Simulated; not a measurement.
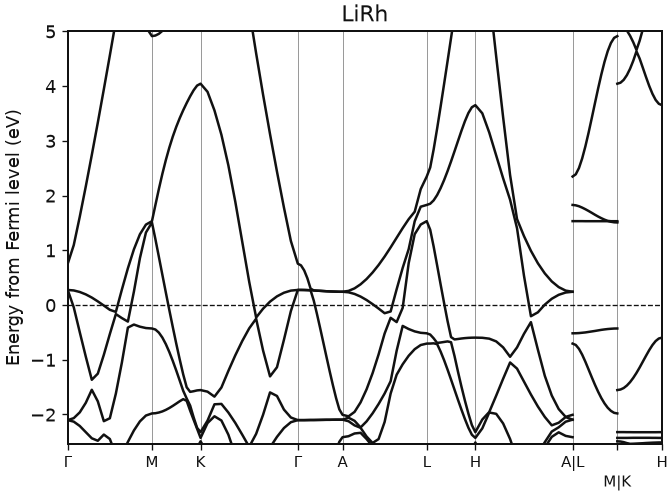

Band structure. Energies are counted from the Fermi level.

**Which Bravais lattice do the labels of the path belong to?**

A hexagonal (primitive) lattice: the path Γ–M–K–Γ–A–L–H–A|L–M|K–H runs through the special points of its Brillouin zone.

The material is LiRh, space group P-6m2 (No. 187), 2 atoms in the cell; a = 2.652 Å, c = 4.327 Å (hexagonal axes).

Computed with an electronic-structure code: PBEsol, built-in PAW, no spin polarisation, no spin-orbit coupling, 10×10×5 k mesh, 420 eV cutoff, Fermi-Dirac smearing of 0.05 eV.

**Does this material conduct, going by its bands?**

A metal: bands cross the Fermi level along this path.

**Which levels at K lie nearest to the Fermi level?**

At K the nearest levels lie 1.55 eV below and 4.04 eV above the Fermi level.

The PAW data sets were made with another functional. The k mesh is thin for a metal, so its Fermi level is uncertain. The cell comes from a database of computed structures, and whether it is the stable form of this composition wasn't checked. Bands are joined in order of energy, so crossings between the computed points show as kinks or gaps.

The PBEsol band structure behind this (2 atoms in its input) took 2.4 s (wall time) on 2 threads of Arm Neoverse V1, with a peak memory of 0.28 GiB. Launch command: `dft run input.yaml --threads 2 --pin off --max-ram 5632MiB --backend cpu --events-out ev --progress --plain --runs-dir out`. The host was shared, and the program was a development build.
